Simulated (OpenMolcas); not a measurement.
# Ce²⁺ among point charges: CASSCF levels and susceptibility

Aim: the splitting of the states of Ce²⁺ in the field of 3 point charges, its lowest levels with spin-orbit coupling and its magnetic susceptibility.

Program: OpenMolcas 26.06. Level of theory: state-averaged CASSCF, spin-orbit coupling by RASSI with atomic mean-field integrals. These are calculated values, not measurements, unless marked.

1 further run of the same task is left out (it didn't finish).

### 1 The system

```
Species                           : Ce²⁺ (cerium, Z = 58, 56 electrons)
Basis                             : ANO-RCC-VDZP [7s6p4d2f1g], 68 functions
Scalar Hamiltonian                : DKH2, point nucleus
Inactive shells                   : 1s 2s 2p 3s 3p 3d 4s 4p 4d 5s 5p
Active space                      : 2 electrons in 7 orbitals (4f)
Some configurations of this space : 4f2
Orbitals                          : optimised for the highest spin of each parity, averaged over all roots
```

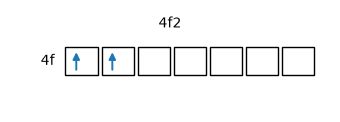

The shells outside the core, filled by Hund's rule for the drawing.

The ion sits among 3 point charges of -0.5 e arranged as a planar triangle (D3h), 2.6 Å from the ion. The active orbitals were held to one l.

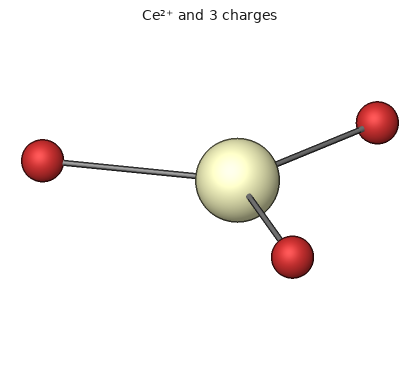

The ion and the point charges (red).

The work runs as a chain of OpenMolcas steps in one folder; each step below is one input file. Labels, J, g values, rates, χT and fits are worked out afterwards by a script from the matrices that RASSI stores.

### 2 One- and two-electron integrals

Contents of a.inp:

```
&GATEWAY
Coord
1

Ce 0.0 0.0 0.0
Basis=ANO-RCC-VDZP
Group=NoSym
NoMove
AngMom=0.0 0.0 0.0
AMFI
XField
3 Angstrom 0
2.600000 0.000000 0.000000 -0.500000
-1.300000 2.251666 0.000000 -0.500000
-1.300000 -2.251666 0.000000 -0.500000
&SEWARD
```

Run with:

```console
$ OMP_NUM_THREADS=1 MOLCAS_MEM=2252 MOLCAS_PROJECT=a pymolcas a.inp > a.log
```

The log of the run:

```text
Basis set label: CE.ANO-RCC...7S6P4D2F1G.

      Electronic valence basis set:
      ------------------
      Associated Effective Charge  58.000000 au
      Associated Actual Charge     58.000000 au
      Nuclear Model: Point charge

      Shell  nPrim  nBasis  Cartesian Spherical Contaminant
         s      25       7        X
         p      22       6        X
         d      15       4                 X
         f      11       2                 X
         g       4       1                 X
                  Relativistic Douglas-Kroll-Hess integrals:
                    - DKH order of Hamiltonian: 2
                    - DKH order of Properties : 0
                  Atomic mean-field integrals
```

### 3 Reference wave functions, triplets, 21 roots

Contents of a.inp:

```
&RASSCF
FileOrb=start.orb
Symmetry=1
Spin=3
nActEl=2 0 0
Inactive=27
Ras2=7
CIRoot=21 21 1
SDav=21
CIMx=300
Iter=120 100
PrWF=0.3
OrbListing=Nothing
MaxOrb=0
SupSym
1
14 28 29 30 31 32 33 34 53 54 55 56 57 58 59
>>> COPY $Project.JobIph JOB001
```

start.orb holds the contracted functions of the basis, ordered by shell, or the orbitals of the step before.

The log of the run:

```text
Wave function specifications:
      -----------------------------

      Number of closed shell electrons          54
      Number of electrons in active shells       2
      Max number of holes in RAS1 space          0
      Max nr of electrons in RAS3 space          0
      Number of inactive orbitals               27
      Number of active orbitals                  7
      Number of secondary orbitals              34
      Spin quantum number                      1.0
      State symmetry                             1
Orbital specifications:
      -----------------------

      Symmetry species                           1
                                                 a
      Frozen orbitals                            0
      Inactive orbitals                         27
      Active orbitals                            7
      RAS1 orbitals                              0
      RAS2 orbitals                              7
      RAS3 orbitals                              0
      Secondary orbitals                        34
      Deleted orbitals                           0
      Number of basis functions                 68
      Number of CSFs                            21
      Number of root(s) required                21
      Iter CI   SX   CI       RASSCF       Energy    max ROT     max BLB   max BLB  Level Ln srch  Step   QN
          iter iter root      energy       change     param      element    value   shift minimum  type update
 Nr of preliminary CI iterations:   1
      Total energies have been shifted. Add                -8000.00 au
        1   1    7    0  -853.25661490    0.00E+00  -1.52E-01*  27  42 1  1.69E-01*  0.00   0.00    SX    NO
        2   1    6    0  -853.27228797   -1.57E-02* -1.44E-01*  21  50 1 -1.01E-01*  0.00   0.00    SX    NO
        3   1    6    0  -853.28913584   -1.68E-02* -1.06E-01*  21  50 1  7.78E-02*  0.00   0.00    SX    NO
        4   1    6    0  -853.29128046   -2.14E-03*  9.48E-02   21  50 1 -6.27E-02*  0.00   0.00    SX    NO
        5   1    6    0  -853.29666425   -5.38E-03* -3.38E-02   21  50 1  5.22E-02*  0.00   0.57    LS   YES
        6   1    6    0  -853.30350015   -6.84E-03*  3.30E-03   27  42 1  1.22E-02*  0.00   1.22    QN   YES
        7   1    5    0  -853.30377794   -2.78E-04* -2.56E-04   24  36 1  9.84E-04*  0.00   1.07    QN   YES
        8   1    4    0  -853.30377938   -1.44E-06*  2.73E-05   26  43 1 -6.02E-05   0.00   1.02    QN   YES
        9   1    3    0  -853.30377939   -7.79E-09  -1.32E-05   26  43 1 -2.08E-05   0.00   1.30    QN   YES
      Convergence after  9 iterations
       10   1    3    0  -853.30377939   -7.82E-10  -1.32E-05   24  35 1  2.88E-06   0.00   1.30    QN   YES
      Natural orbitals and occupation numbers for root  1
      sym 1:   0.011598   0.000000   0.323993   0.664409   0.664409   0.323993   0.011598
      Natural orbitals and occupation numbers for root  2
      sym 1:   0.018673   0.353878   0.627449   0.627449   0.353878   0.018673  -0.000000
      Natural orbitals and occupation numbers for root  3
      sym 1:  -0.000000   0.359654   0.359654   0.016119   0.624227   0.624227   0.016119
::    RASSCF root number  1 Total energy:  -8853.32900421
::    RASSCF root number  2 Total energy:  -8853.32878835
::    RASSCF root number  3 Total energy:  -8853.32878835
::    RASSCF root number  4 Total energy:  -8853.32806522
::    RASSCF root number  5 Total energy:  -8853.32806522
::    RASSCF root number  6 Total energy:  -8853.32684152
::    RASSCF root number  7 Total energy:  -8853.32655166
::    RASSCF root number  8 Total energy:  -8853.32486789
::    RASSCF root number  9 Total energy:  -8853.32486789
::    RASSCF root number 10 Total energy:  -8853.32331498
::    RASSCF root number 11 Total energy:  -8853.32331498
::    RASSCF root number 12 Total energy:  -8853.30497319
::    RASSCF root number 13 Total energy:  -8853.30476676
::    RASSCF root number 14 Total energy:  -8853.30347007
::    RASSCF root number 15 Total energy:  -8853.30347007
::    RASSCF root number 16 Total energy:  -8853.30306448
::    RASSCF root number 17 Total energy:  -8853.30306448
::    RASSCF root number 18 Total energy:  -8853.30295648
::    RASSCF root number 19 Total energy:  -8853.22263665
::    RASSCF root number 20 Total energy:  -8853.22263665
::    RASSCF root number 21 Total energy:  -8853.21585816
```

### 4 Reference wave functions, singlets, 28 roots

Contents of a.inp:

```
&RASSCF
FileOrb=start.orb
Symmetry=1
Spin=1
nActEl=2 0 0
Inactive=27
Ras2=7
CIRoot=28 28 1
SDav=28
CIMx=300
Iter=120 100
PrWF=0.3
OrbListing=Nothing
MaxOrb=0
CIOnly
SupSym
1
14 28 29 30 31 32 33 34 53 54 55 56 57 58 59
>>> COPY $Project.JobIph JOB002
```

The log of the run:

```text
Wave function specifications:
      -----------------------------

      Number of closed shell electrons          54
      Number of electrons in active shells       2
      Max number of holes in RAS1 space          0
      Max nr of electrons in RAS3 space          0
      Number of inactive orbitals               27
      Number of active orbitals                  7
      Number of secondary orbitals              34
      Spin quantum number                      0.0
      State symmetry                             1
Orbital specifications:
      -----------------------

      Symmetry species                           1
                                                 a
      Frozen orbitals                            0
      Inactive orbitals                         27
      Active orbitals                            7
      RAS1 orbitals                              0
      RAS2 orbitals                              7
      RAS3 orbitals                              0
      Secondary orbitals                        34
      Deleted orbitals                           0
      Number of basis functions                 68
      Number of CSFs                            28
      Number of root(s) required                28
      Iter CI   SX   CI       RASSCF       Energy    max ROT     max BLB   max BLB  Level Ln srch  Step   QN
          iter iter root      energy       change     param      element    value   shift minimum  type update
 Nr of preliminary CI iterations:   1
        1   1    0    0 -8853.25084003    0.00E+00   0.00E+00   32  57 1 -4.91E-03*  0.00   0.00    SX    NO
      Natural orbitals and occupation numbers for root  1
      sym 1:   0.088989   0.626281   0.015784   0.540432   0.015784   0.626281   0.086449
      Natural orbitals and occupation numbers for root  2
      sym 1:  -0.000000   0.391183   0.391183   0.067979   0.540838   0.540838   0.067979
      Natural orbitals and occupation numbers for root  3
      sym 1:   0.000000   0.388829   0.542437   0.542437   0.388829   0.068734   0.068734
::    RASSCF root number  1 Total energy:  -8853.30218164
::    RASSCF root number  2 Total energy:  -8853.30184223
::    RASSCF root number  3 Total energy:  -8853.30184223
::    RASSCF root number  4 Total energy:  -8853.30118990
::    RASSCF root number  5 Total energy:  -8853.30118990
::    RASSCF root number  6 Total energy:  -8853.30092206
::    RASSCF root number  7 Total energy:  -8853.30050034
::    RASSCF root number  8 Total energy:  -8853.30048964
::    RASSCF root number  9 Total energy:  -8853.30048964
::    RASSCF root number 10 Total energy:  -8853.24892227
::    RASSCF root number 11 Total energy:  -8853.24892227
::    RASSCF root number 12 Total energy:  -8853.24570644
::    RASSCF root number 13 Total energy:  -8853.24570644
::    RASSCF root number 14 Total energy:  -8853.24417605
::    RASSCF root number 15 Total energy:  -8853.23425231
::    RASSCF root number 16 Total energy:  -8853.23396817
::    RASSCF root number 17 Total energy:  -8853.23396817
::    RASSCF root number 18 Total energy:  -8853.23310659
::    RASSCF root number 19 Total energy:  -8853.23310659
::    RASSCF root number 20 Total energy:  -8853.23169646
::    RASSCF root number 21 Total energy:  -8853.23157407
::    RASSCF root number 22 Total energy:  -8853.22945228
::    RASSCF root number 23 Total energy:  -8853.22945228
::    RASSCF root number 24 Total energy:  -8853.22640180
::    RASSCF root number 25 Total energy:  -8853.22640180
::    RASSCF root number 26 Total energy:  -8853.22212114
::    RASSCF root number 27 Total energy:  -8853.22211042
::    RASSCF root number 28 Total energy:  -8853.09182769
```

CIOnly: the orbitals of an earlier block are kept, and only the CI is solved.

(Continued in part 2 of 2.)

The OpenMolcas run behind this took 11 s of wall time on one thread (processor not recorded).
